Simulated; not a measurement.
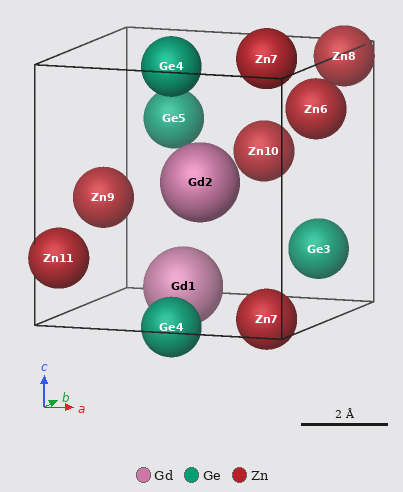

Fig. 1: The structure as given in the input (spheres-only view of the cell of the calculation, seen slightly off an axis; atoms are numbered from 1 in the order of the input). An atom can appear more than once, as a periodic image.

**Run report: Gd2Zn6Ge3, geometry relaxation (part 1 of 3)**

- system: Gd2Zn6Ge3 (disordered cell, 11 atoms in the cell)
- method: DFT PBEsol, scalar-relativistic, plane waves, PAW, spin-polarised

The structure derives from an entry of the Crystallography Open Database. It belongs to a series of runs on one base structure; here: atoms packed at random, overlaps relaxed. Figures and captions count atoms from 1; the log counts them from 0 in places.

Input file
```yaml
crystal:
  lattice:
    - [6.1762913139, 0.0, 0.0]
    - [0.0, 6.1762913139, 0.0]
    - [0.0, 0.0, 6.1762913139]
  atoms:
    - { symbol: Gd, position: [0.3716375315, 0.6157467218, 0.0801420623], spin: 7.62 }
    - { symbol: Gd, position: [0.5944416161, 0.2008066687, 0.5518524552], spin: 7.62 }
    - { symbol: Ge, position: [0.8748574659, 0.736047978, 0.2352232156] }
    - { symbol: Ge, position: [0.4760670122, 0.2066388253, 0.9891998536] }
    - { symbol: Ge, position: [0.2646647228, 0.8009790542, 0.6934837412] }
    - { symbol: Zn, position: [0.9143719826, 0.6020602939, 0.7932182779] }
    - { symbol: Zn, position: [0.8265529819, 0.3017633441, 0.0244344379] }
    - { symbol: Zn, position: [0.9049027728, 0.9336526672, 0.9480412173] }
    - { symbol: Zn, position: [0.1087406497, 0.4552703023, 0.4313151453] }
    - { symbol: Zn, position: [0.653726396, 0.7366548847, 0.5980450691] }
    - { symbol: Zn, position: [0.0722124319, 0.0680601439, 0.2518536373] }
basis:
  ecutwfc: 420
kpoints:
  mp_grid: { grid: [1, 1, 1] }
hamiltonian:
  xc: pbesol
scf:
  occupations: { method: gaussian, width: 0.1 }
  lower_state_search: "off"
  convergence: { dr2_threshold: 0.0001 }
output:
  forces: true
  stress: false
  eigenvalues: true
  populations: true
  hubbard: { sites: [{ species: Gd, l: f }] }
magnetization:
  spin_polarized: true
relax:
  adjacent_minimum: "off"
  f_tol: 0.3
  max_steps: 10
```

Hardware: 8 threads of Arm Neoverse V1, 24 GiB of memory available, shared host.

Run as:
```bash
dft run input.yaml --threads 8 --pin off --max-ram 14336MiB --backend cpu --events-out ev --progress --plain --runs-dir out
```

What the program printed
```
Warning: scf.convergence.dr2_threshold = 1e-4 eV is looser than this run's default, which is 1e-7 eV or tighter. The error in the forces grows as the threshold's square root, so leave the key out unless less accurate forces are enough
Gd: projections on atomic orbitals take those of the free atom [Kr 4d10] 4f7 5s2 5p6 5d1 6s2, of charge +0.00 (hamiltonian.pseudopotentials.projection_atoms); the dataset's partial waves leave at most 2.5e-4 of an orbital's norm unspanned inside its sphere
Engine: dft, aarch64-unknown-linux-gnu
Pseudopotentials: kind: paw
Pseudopotential: Gd, paw, valence charge 18, recommended cutoff 420 eV (normal), Gd.paw
Pseudopotential: Ge, paw, valence charge 14, recommended cutoff 420 eV (normal), Ge.paw
Pseudopotential: Zn, paw, valence charge 12, recommended cutoff 420 eV (normal), Zn.paw
Functional definition: PBEsol
  exchange = pbesol_x
  correlation = pbesol_c
Crystal: 11 atoms, lattice volume = 235.604 Å³
Basis set: ecut = 420 eV, 4625 PW (Γ), exchange–correlation on 90×90×90 points (8 copies of the dense FFT grid, shifted against one another)
Bands: 100, of which v1, the nominal top of the filled ones, is band 75 counted from 1 (74 counted from 0)
Symmetry: 1 space group operations
Space group: P1 (ITA 1), of the structure as read, at distance tolerance 6.2e-5 Å
Magnetic group: BNS 1.1 (UNI 1), of the structure as read, at distance tolerance 6.2e-5 Å
k-points: 1
Non-local potential: Gd, projectors of the file, l = 0: 3, l = 1: 2, l = 2: 2, l = 3: 3
Non-local potential: Ge, projectors of the file, l = 0: 2, l = 1: 2, l = 2: 3, l = 3: 1
Non-local potential: Zn, projectors of the file, l = 0: 2, l = 1: 2, l = 2: 3, l = 3: 1
PAW form: soft (Blöchl's): semilocal exchange-correlation on the pseudo side does not see the compensation charge
PAW frozen core: Gd, regenerated for the run's functional, and the local potential with it (the file was generated under x = pbe(κ = 0.804, μ = 0.2195149727645171), c = pbe(β = 0.06672455060314922))
PAW frozen core: Ge, regenerated for the run's functional, and the local potential with it (the file was generated under x = pbe(κ = 0.804, μ = 0.2195149727645171), c = pbe(β = 0.06672455060314922))
PAW frozen core: Zn, regenerated for the run's functional, and the local potential with it (the file was generated under x = pbe(κ = 0.804, μ = 0.2195149727645171), c = pbe(β = 0.06672455060314922))
PAW one-centre angular grid: Gd, 590 points (default); XC on 64 Gauss nodes
PAW one-centre angular grid: Ge, 590 points (default); XC on 64 Gauss nodes
PAW one-centre angular grid: Zn, 590 points (default); XC on 64 Gauss nodes
Initial density: superposition of atomic densities (chi_scale 0.1, normalization cell, long waves kept (reshape's long-wave potential 0.02 eV rms))
Starting moments: Σ|m| = 15.24 μB on 2 of 11 sites
Initial wavefunctions: pseudopotential atomic-orbital guess
Functional: x = pbesol(κ = 0.804, μ = 0.12345679012345678), c = pbesol(β = 0.046)
SCF iter   1: F=—  HF=-50906.251253 eV  |F-HF|=—  |Δ(HF+E_count)|=         —  Δρ=1.91e-1 (↑1.30e-1 ↓1.91e-1)  dr2=2.81e2  dr2_m=1.18e1  M=9.888 μB ∫|m|=9.926 μB  β_m=0.04  ethr=3.10e-3  ⟨swp⟩=6.0  Hψ=767  notcnv=0
Mixer restart at iter 1: flushing history
preconditioner: auto → Kerker (q_TF=auto, 2.531 Å⁻¹)  [metal: Δε(μ)=0.032 eV  Ē_g=11.779 eV  σ=0.100 eV  W_gap=0.18  n_scr=80 (ndim 8)  ℏωp=29.2 eV  f_vac=0.007  D(μ)=46.34/eV (n_scr^D=846)]
spin=Collinear: Kerker preconditioning applied to the charge; magnetization (m = ρ↑ − ρ↓) channel mixes plain (no charge-response kernel on spin).
SCF iter   2: F=—  HF=-50901.653946 eV  |F-HF|=—  |Δ(HF+E_count)|=    4.60e0  Δρ=1.46e-1 (↑1.18e-1 ↓1.46e-1)  dr2=1.10e2  dr2_m=2.05e1  M=11.959 μB ∫|m|=12.513 μB  β_m=0.04  ethr=3.10e-3  ⟨swp⟩=3.0  Hψ=287  notcnv=0  defer=27
Mixer restart at iter 2: flushing history
SCF iter   3: F=—  HF=-50900.397852 eV  |F-HF|=—  |Δ(HF+E_count)|=    1.26e0  Δρ=1.20e-1 (↑1.11e-1 ↓1.20e-1)  dr2=3.19e1  dr2_m=2.52e1  M=14.003 μB ∫|m|=14.669 μB  β_m=0.02  ethr=3.10e-3  ⟨swp⟩=2.5  Hψ=271  notcnv=0  defer=27
Mixer restart at iter 3: flushing history
SCF iter   4: F=—  HF=-50900.225948 eV  |F-HF|=—  |Δ(HF+E_count)|=   1.72e-1  Δρ=1.22e-1 (↑1.10e-1 ↓1.22e-1)  dr2=2.50e1  dr2_m=2.59e1  M=14.059 μB ∫|m|=14.818 μB  β_m=0.15  ethr=3.10e-3  ⟨swp⟩=2.5  Hψ=246  notcnv=0  defer=20
Mixer restart at iter 4: flushing history
SCF iter   5: F=—  HF=-50899.703177 eV  |F-HF|=—  |Δ(HF+E_count)|=   5.23e-1  Δρ=1.07e-1 (↑9.44e-2 ↓1.07e-1)  dr2=1.72e1  dr2_m=1.97e1  M=14.053 μB ∫|m|=14.811 μB  β_m=0.09  ethr=3.10e-3  ⟨swp⟩=1.5  Hψ=190  notcnv=0  defer=20
Mixer restart at iter 5: flushing history
SCF iter   6: F=—  HF=-50899.412213 eV  |F-HF|=—  |Δ(HF+E_count)|=   2.91e-1  Δρ=9.88e-2 (↑8.66e-2 ↓9.88e-2)  dr2=1.61e1  dr2_m=1.67e1  M=14.040 μB ∫|m|=14.772 μB  β_m=0.18  ethr=3.10e-3  ⟨swp⟩=1.0  Hψ=230  notcnv=0  defer=20
Mixer restart at iter 6: flushing history
SCF iter   7: F=—  HF=-50898.819082 eV  |F-HF|=—  |Δ(HF+E_count)|=   5.93e-1  Δρ=8.32e-2 (↑7.23e-2 ↓8.32e-2)  dr2=1.41e1  dr2_m=1.15e1  M=14.015 μB ∫|m|=14.681 μB  β_m=0.37  ethr=3.10e-3  ⟨swp⟩=1.5  Hψ=184  notcnv=0  defer=20
Mixer restart at iter 7: flushing history
SCF iter   8: F=—  HF=-50897.732305 eV  |F-HF|=—  |Δ(HF+E_count)|=    1.09e0  Δρ=5.79e-2 (↑4.85e-2 ↓5.79e-2)  dr2=1.07e1  dr2_m=5.09e0  M=14.002 μB ∫|m|=14.561 μB  β_m=0.45  ethr=3.10e-3  ⟨swp⟩=2.0  Hψ=293  notcnv=0  defer=22
Mixer restart at iter 8: flushing history
SCF iter   9: F=—  HF=-50897.073196 eV  |F-HF|=—  |Δ(HF+E_count)|=   6.59e-1  Δρ=3.96e-2 (↑3.00e-2 ↓3.96e-2)  dr2=7.95e0  dr2_m=1.94e0  M=14.003 μB ∫|m|=14.505 μB  β_m=0.30  ethr=3.10e-3  ⟨swp⟩=2.0  Hψ=217  notcnv=0  defer=22
Mixer restart at iter 9: flushing history
spin-set hold released at iteration 9 (site moments contracting): the magnetisation degrees of freedom join the quasi-Newton model from the next iteration; the mixer history was flushed
SCF iter  10: F=—  HF=-50898.738296 eV  |F-HF|=—  |Δ(HF+E_count)|=    1.67e0  Δρ=2.95e-2 (↑2.24e-2 ↓2.95e-2)  dr2=4.36e0  dr2_m=1.09e0  M=14.002 μB ∫|m|=14.456 μB  β_m=0.65  ethr=3.10e-3  ⟨swp⟩=2.0  Hψ=245  notcnv=0  defer=23
SCF iter  11: F=—  HF=-50913.158231 eV  |F-HF|=—  |Δ(HF+E_count)|=    1.44e1  Δρ=3.94e-1 (↑3.66e-1 ↓3.94e-1)  dr2=1.02e3  dr2_m=1.39e2  M=1.870 μB ∫|m|=2.275 μB  β_m=0.36  ethr=2.91e-3  ⟨swp⟩=4.0  Hψ=513  notcnv=0  defer=27  recentre
SCF iter  12: F=—  HF=-50900.449802 eV  |F-HF|=—  |Δ(HF+E_count)|=    1.27e1  Δρ=3.09e-2 (↑1.13e-2 ↓3.09e-2)  dr2=1.48e0  dr2_m=8.60e-1  M=14.286 μB ∫|m|=14.708 μB  β_m=0.32  ethr=2.91e-3  ⟨swp⟩=4.0  Hψ=468  notcnv=0  defer=26
SCF iter  13: F=—  HF=-50900.426725 eV  |F-HF|=—  |Δ(HF+E_count)|=   2.31e-2  Δρ=1.27e-2 (↑9.73e-3 ↓1.27e-2)  dr2=5.69e-1  dr2_m=1.82e-1  M=14.111 μB ∫|m|=14.502 μB  β_m=0.43  ethr=9.86e-4  ⟨swp⟩=3.0  Hψ=300  notcnv=0  defer=23
SCF iter  14: F=—  HF=-50900.445340 eV  |F-HF|=—  |Δ(HF+E_count)|=   1.86e-2  Δρ=1.54e-2 (↑7.21e-3 ↓1.54e-2)  dr2=5.05e-1  dr2_m=2.19e-1  M=14.274 μB ∫|m|=14.625 μB  β_m=0.51  ethr=3.80e-4  ⟨swp⟩=2.5  Hψ=236  notcnv=0  defer=24
SCF iter  15: F=—  HF=-50900.391950 eV  |F-HF|=—  |Δ(HF+E_count)|=   5.34e-2  Δρ=4.90e-3 (↑3.84e-3 ↓4.90e-3)  dr2=1.45e-1  dr2_m=1.70e-2  M=14.172 μB ∫|m|=14.537 μB  β_m=0.63  ethr=3.37e-4  ⟨swp⟩=2.0  Hψ=266  notcnv=0  defer=24
SCF iter  16: F=—  HF=-50900.388528 eV  |F-HF|=—  |Δ(HF+E_count)|=   3.42e-3  Δρ=4.47e-3 (↑4.30e-3 ↓4.47e-3)  dr2=1.45e-1  dr2_m=1.63e-2  M=14.140 μB ∫|m|=14.528 μB  β_m=0.74  ethr=9.68e-5  ⟨swp⟩=1.0  Hψ=230  notcnv=0  defer=26
SCF iter  17: F=—  HF=-50900.382042 eV  |F-HF|=—  |Δ(HF+E_count)|=   6.49e-3  Δρ=3.99e-3 (↑3.99e-3 ↓3.90e-3)  dr2=5.86e-2  dr2_m=2.34e-2  M=14.139 μB ∫|m|=14.585 μB  β_m=0.68  ethr=9.68e-5  ⟨swp⟩=1.5  Hψ=187  notcnv=0  defer=26
SCF iter  18: F=—  HF=-50900.381646 eV  |F-HF|=—  |Δ(HF+E_count)|=   3.95e-4  Δρ=3.74e-3 (↑3.20e-3 ↓3.74e-3)  dr2=3.11e-2  dr2_m=2.07e-2  M=14.154 μB ∫|m|=14.629 μB  β_m=0.44  ethr=3.91e-5  ⟨swp⟩=1.5  Hψ=176  notcnv=0  defer=26
SCF iter  19: F=—  HF=-50900.382853 eV  |F-HF|=—  |Δ(HF+E_count)|=   1.21e-3  Δρ=1.66e-3 (↑1.34e-3 ↓1.66e-3)  dr2=4.36e-3  dr2_m=4.11e-3  M=14.105 μB ∫|m|=14.728 μB  β_m=0.70  ethr=2.08e-5  ⟨swp⟩=2.0  Hψ=340  notcnv=0  defer=26
SCF iter  20: F=—  HF=-50900.384391 eV  |F-HF|=—  |Δ(HF+E_count)|=   1.54e-3  Δρ=1.12e-3 (↑3.95e-4 ↓1.12e-3)  dr2=5.46e-3  dr2_m=5.32e-4  M=14.106 μB ∫|m|=14.767 μB  β_m=0.57  ethr=2.91e-6  ⟨swp⟩=2.0  Hψ=380  notcnv=0  defer=26
SCF iter  21: F=—  HF=-50900.384254 eV  |F-HF|=—  |Δ(HF+E_count)|=   1.38e-4  Δρ=3.68e-4 (↑2.79e-4 ↓3.68e-4)  dr2=3.80e-4  dr2_m=1.73e-4  M=14.085 μB ∫|m|=14.798 μB  β_m=0.78  ethr=2.91e-6  ⟨swp⟩=2.0  Hψ=337  notcnv=0  defer=26
SCF iter  22: F=—  HF=-50900.384992 eV  |F-HF|=—  |Δ(HF+E_count)|=   7.38e-4  Δρ=2.62e-4 (↑2.40e-4 ↓2.62e-4)  dr2=1.31e-4  dr2_m=1.09e-4  M=14.063 μB ∫|m|=14.828 μB  β_m=0.89  ethr=2.54e-7  ⟨swp⟩=2.0  Hψ=326  notcnv=0  defer=26
SCF iter  23: F=—  HF=-50900.385756 eV  |F-HF|=—  |Δ(HF+E_count)|=   7.64e-4  Δρ=3.09e-4 (↑1.91e-4 ↓3.09e-4)  dr2=3.64e-4  dr2_m=7.66e-5  M=14.045 μB ∫|m|=14.876 μB  β_m=0.89  ethr=8.75e-8  ⟨swp⟩=2.5  Hψ=327  notcnv=0  defer=26
SCF iter  24: F=—  HF=-50900.386238 eV  |F-HF|=—  |Δ(HF+E_count)|=   4.82e-4  Δρ=4.68e-4 (↑1.32e-4 ↓4.68e-4)  dr2=8.15e-4  dr2_m=9.78e-5  M=14.029 μB ∫|m|=14.923 μB  β_m=0.68  ethr=8.75e-8  ⟨swp⟩=3.0  Hψ=328  notcnv=0  defer=26
SCF iter  25: F=-50900.386131 eV  HF=-50900.386190 eV  |F-HF|=5.95e-5  |Δ(HF+E_count)|=   4.75e-5  Δρ=1.01e-4 (↑7.21e-5 ↓1.01e-4)  dr2=7.53e-5  dr2_m=6.75e-6  M=14.019 μB ∫|m|=14.949 μB  ethr=6.67e-8  ⟨swp⟩=10.0  Hψ=1098  notcnv=0
SCF 1 converged in 25 iterations: F = -50900.386131 eV  dr2 = 7.53e-5
  greatest PAW one-centre occupation: 0.998 electrons in one spin orbital (limit 2), on the Ge atom at site 2 (counted from 0), in its partial waves of l = 2
relax step   1: F+E_penalty+E_count = -50900.38613082 eV  Δ(F+E_penalty+E_count) = +0.000e0 eV  max|allowed force component| = 3.453e0 eV/Å  Δτ_max = 0.0000 Å  (25 SCF iters, accepted)
Initial density: handed on by an earlier stage of this run
Starting moments: Σ|m| = 15.24 μB on 2 of 11 sites; this step starts from the density that it was given
Initial wavefunctions: those handed on with the density
iter 1 solved again at ethr=2.77e-4 eV; its pass at ethr=3.10e-3 eV (dr2=4.16e-1 eV) is discarded
```

The PBEsol relaxation behind this (11 atoms in its input) needed 12 s of wall time on 8 threads of Arm Neoverse V1. The machine was shared, and the program was a development build.
